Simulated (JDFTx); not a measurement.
# Run report: PtSe₂, band-structure run

The run: band-structure run of PtSe₂ (3 atoms in the cell). Method and program: Kohn-Sham DFT of a periodic cell, LDA, PseudoDojo-SR-LDA-0.4.1-standard, no spin polarisation (JDFTx 1.7.0 (patched build)).

The structure derives from an entry of the Crystallography Open Database.

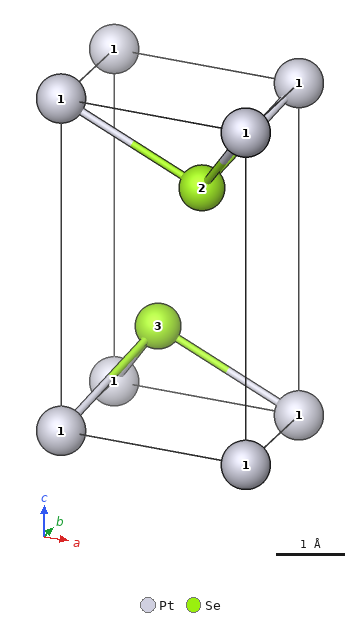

Figure 1. The structure as given in the input (ball-and-stick view of the cell of the calculation, seen slightly off an axis; atoms are numbered from 1 in the order of the input). Near neighbours in the crystal (not all of them lie inside the picture): Pt has 6 Se at 2.49 Å; Se has 3 Pt at 2.49 Å.

Input
```
include PtSe2.lattice
coords-type Lattice
include PtSe2.ionpos

ion-species pseudo/Pt.upf
ion-species pseudo/Se.upf
elec-cutoff 43 344
elec-ex-corr lda-PW
elec-smearing Fermi 0.0018374661
elec-n-bands 33
electronic-minimize nIterations 30 energyDiffThreshold 1e-06
davidson-band-ratio 1.3
forces-output-coords Cartesian
include path.kpoints
symmetries none
fix-electron-density run.$VAR

dump-name bands.$VAR
dump End Ecomponents EigStats BandEigs Kpoints Forces
```

File PtSe2.lattice
```
lattice \
    7.0373400881    -3.5186700441     0.0000000000 \
    0.0000000000     6.0945152914     0.0000000000 \
    0.0000000000     0.0000000000     9.5657936429
```

File PtSe2.ionpos
```
ion Pt     0.0000000000     0.0000000000     0.0000000000 1
ion Se     0.6666666667     0.3333333333     0.7500000000 1
ion Se     0.3333333333     0.6666666667     0.2500000000 1
```

File path.kpoints
```
kpoint +0.0000000000 +0.0000000000 +0.0000000000 0.020000000000
kpoint +0.0833333333 +0.0000000000 +0.0000000000 0.020000000000
kpoint +0.1666666667 +0.0000000000 +0.0000000000 0.020000000000
kpoint +0.2500000000 +0.0000000000 +0.0000000000 0.020000000000
kpoint +0.3333333333 +0.0000000000 +0.0000000000 0.020000000000
kpoint +0.4166666667 +0.0000000000 +0.0000000000 0.020000000000
kpoint +0.5000000000 +0.0000000000 +0.0000000000 0.020000000000
kpoint +0.4444444444 +0.1111111111 +0.0000000000 0.020000000000
kpoint +0.3888888889 +0.2222222222 +0.0000000000 0.020000000000
kpoint +0.3333333333 +0.3333333333 +0.0000000000 0.020000000000
kpoint +0.2857142857 +0.2857142857 +0.0000000000 0.020000000000
kpoint +0.2380952381 +0.2380952381 +0.0000000000 0.020000000000
kpoint +0.1904761905 +0.1904761905 +0.0000000000 0.020000000000
kpoint +0.1428571429 +0.1428571429 +0.0000000000 0.020000000000
kpoint +0.0952380952 +0.0952380952 +0.0000000000 0.020000000000
kpoint +0.0476190476 +0.0476190476 +0.0000000000 0.020000000000
kpoint +0.0000000000 +0.0000000000 +0.0000000000 0.020000000000
kpoint +0.0000000000 +0.0000000000 +0.1250000000 0.020000000000
kpoint +0.0000000000 +0.0000000000 +0.2500000000 0.020000000000
kpoint +0.0000000000 +0.0000000000 +0.3750000000 0.020000000000
kpoint +0.0000000000 +0.0000000000 +0.5000000000 0.020000000000
kpoint +0.0833333333 +0.0000000000 +0.5000000000 0.020000000000
kpoint +0.1666666667 +0.0000000000 +0.5000000000 0.020000000000
kpoint +0.2500000000 +0.0000000000 +0.5000000000 0.020000000000
kpoint +0.3333333333 +0.0000000000 +0.5000000000 0.020000000000
kpoint +0.4166666667 +0.0000000000 +0.5000000000 0.020000000000
kpoint +0.5000000000 +0.0000000000 +0.5000000000 0.020000000000
kpoint +0.4583333333 +0.0833333333 +0.5000000000 0.020000000000
kpoint +0.4166666667 +0.1666666667 +0.5000000000 0.020000000000
kpoint +0.3750000000 +0.2500000000 +0.5000000000 0.020000000000
kpoint +0.3333333333 +0.3333333333 +0.5000000000 0.020000000000
kpoint +0.2962962963 +0.2962962963 +0.5000000000 0.020000000000
kpoint +0.2592592593 +0.2592592593 +0.5000000000 0.020000000000
kpoint +0.2222222222 +0.2222222222 +0.5000000000 0.020000000000
kpoint +0.1851851852 +0.1851851852 +0.5000000000 0.020000000000
kpoint +0.1481481481 +0.1481481481 +0.5000000000 0.020000000000
kpoint +0.1111111111 +0.1111111111 +0.5000000000 0.020000000000
kpoint +0.0740740741 +0.0740740741 +0.5000000000 0.020000000000
kpoint +0.0370370370 +0.0370370370 +0.5000000000 0.020000000000
kpoint +0.0000000000 +0.0000000000 +0.5000000000 0.020000000000
kpoint +0.5000000000 +0.0000000000 +0.5000000000 0.020000000000
kpoint +0.5000000000 +0.0000000000 +0.3750000000 0.020000000000
kpoint +0.5000000000 +0.0000000000 +0.2500000000 0.020000000000
kpoint +0.5000000000 +0.0000000000 +0.1250000000 0.020000000000
kpoint +0.5000000000 +0.0000000000 +0.0000000000 0.020000000000
kpoint +0.3333333333 +0.3333333333 +0.0000000000 0.020000000000
kpoint +0.3333333333 +0.3333333333 +0.1250000000 0.020000000000
kpoint +0.3333333333 +0.3333333333 +0.2500000000 0.020000000000
kpoint +0.3333333333 +0.3333333333 +0.3750000000 0.020000000000
kpoint +0.3333333333 +0.3333333333 +0.5000000000 0.020000000000
```

Run on 1 thread of Arm Neoverse V1, 24 GiB of memory available, shared host.

Command:
```bash
jdftx -c 1 -i bands.in -o bands.out
```

What the program printed
```
*************** JDFTx 1.7.0 (patched build) ***************

Input parsed successfully to the following command list (including defaults):
[... the input with its defaults ...]

---------- Initializing the Grid ----------
R =
[      7.03734     -3.51867            0  ]
[            0      6.09452            0  ]
[            0            0      9.56579  ]
unit cell volume = 410.269
G =
[   0.892835   0.515479         -0  ]
[          0    1.03096          0  ]
[          0         -0   0.656839  ]
Minimum fftbox size, Smin = [  60  60  80  ]
Chosen fftbox size, S = [  60  60  80  ]

---------- Initializing tighter grid for wavefunction operations ----------
R =
[      7.03734     -3.51867            0  ]
[            0      6.09452            0  ]
[            0            0      9.56579  ]
unit cell volume = 410.269
G =
[   0.892835   0.515479         -0  ]
[          0    1.03096          0  ]
[          0         -0   0.656839  ]
Minimum fftbox size, Smin = [  44  44  60  ]
Chosen fftbox size, S = [  48  48  60  ]

---------- Exchange Correlation functional ----------
Initalized Slater LDA exchange.
Initalized Perdew-Wang LDA correlation.

---------- Setting up pseudopotentials ----------
Width of ionic core gaussian charges (only for fluid interactions / plotting) set to 0

Reading pseudopotential file 'pseudo/Pt.upf':
  'Pt' pseudopotential, 'SLA  PW   NOGX NOGC' functional
  Generated using ONCVPSP code by D. R. Hamann
  18 valence electrons, 4 orbitals, 8 projectors, 1001 radial grid points, with lMax = 3
    5S    l: 0   occupation:  2.0   eigenvalue: -3.755851
    5P    l: 1   occupation:  6.0   eigenvalue: -2.068476
    5D    l: 2   occupation:  9.0   eigenvalue: -0.234291
    6S    l: 0   occupation:  1.0   eigenvalue: -0.219088
  Core radius for overlap checks: 1.88 bohrs.

Reading pseudopotential file 'pseudo/Se.upf':
  'Se' pseudopotential, 'SLA  PW   NOGX NOGC' functional
  Generated using ONCVPSP code by D. R. Hamann
  16 valence electrons, 3 orbitals, 6 projectors, 1001 radial grid points, with lMax = 2
    3D    l: 2   occupation: 10.0   eigenvalue: -1.961952
    4S    l: 0   occupation:  2.0   eigenvalue: -0.642496
    4P    l: 1   occupation:  4.0   eigenvalue: -0.244581
  Core radius for overlap checks: 1.82 bohrs.

Initialized 2 species with 3 total atoms.

Folded 50 k-points by 1x1x1 to 50 k-points.

---------- Setting up k-points, bands, fillings ----------
No reducable k-points.
Computing the number of bands and number of electrons
Calculating initial fillings.
nElectrons:  50.000000   nBands: 33   nStates: 50

----- Setting up reduced wavefunction bases (one per k-point) -----
average nbasis = 5522.600 , ideal nbasis = 5525.421

---------- Setting up ewald sum ----------
Optimum gaussian width for ewald sums = 2.468384 bohr.
Real space sum over 1089 unit cells with max indices [  5  5  4  ]
Reciprocal space sum over 2535 terms with max indices [  6  6  7  ]

---------- Allocating electronic variables ----------
Reading n from file 'run.n' ... done
Initializing wave functions:  linear combination of atomic orbitals
Note: number of bands (33) exceeds available atomic orbitals (28)

----------- Band structure minimization -------------
Minimization will be done independently for each quantum number.

---- Minimization of quantum number:     0  [ +0.0000000 +0.0000000 +0.0000000 ]  0.040000000 ----
BandDavidson: Iter:   0  Eband: -0.404761602637531
BandDavidson: Iter:   1  Eband: -0.451761542694996  dEband: -4.699994e-02
BandDavidson: Iter:   2  Eband: -0.460663394591956  dEband: -8.901852e-03
BandDavidson: Iter:   3  Eband: -0.462849325644546  dEband: -2.185931e-03
[... 751 lines of inner loops ...]
BandDavidson: Iter:  10  Eband: -0.469549419505748  dEband: -1.230124e-06
BandDavidson: Iter:  11  Eband: -0.469549958102658  dEband: -5.385969e-07
BandDavidson: Converged (dEband<1.000000e-06)
	FillingsUpdate:  mu: +0.496316860  nElectrons: 50.000000
WARNING: these k-points are no uniform mesh, so that mu and the fillings of partly filled bands are only those of these points: take mu from the calculation that made the density or potential.

Dumping 'bands.eigStats' ...
	eMin: -3.170064 at state 0 ( [ +0.000000 +0.000000 +0.000000 ] spin 0 )
	HOMO: +0.496277 at state 10 ( [ +0.285714 +0.285714 +0.000000 ] spin 0 )
	mu  : +0.496317
	LUMO: +0.500747 at state 8 ( [ +0.388889 +0.222222 +0.000000 ] spin 0 )
	eMax: +0.948661 at state 16 ( [ +0.000000 +0.000000 +0.000000 ] spin 0 )
	HOMO-LUMO gap: +0.004470
	Optical gap  : +0.011011 at state 10 ( [ +0.285714 +0.285714 +0.000000 ] spin 0 )
Done!
```

Key numbers

- outcome: converged
- space group (tolerance 0.01 Å): P-3m1 (164)
- electrons treated: 50
- Fermi energy of the self-consistent step: 13.612 eV
- gap on the band path: 0.00 eV
- wall time: 2 min
- peak memory: 0.22 GiB

Remarks

Points of doubt noted for this run: coarse mesh. Spin–orbit coupling is left out, which matters for Pt.
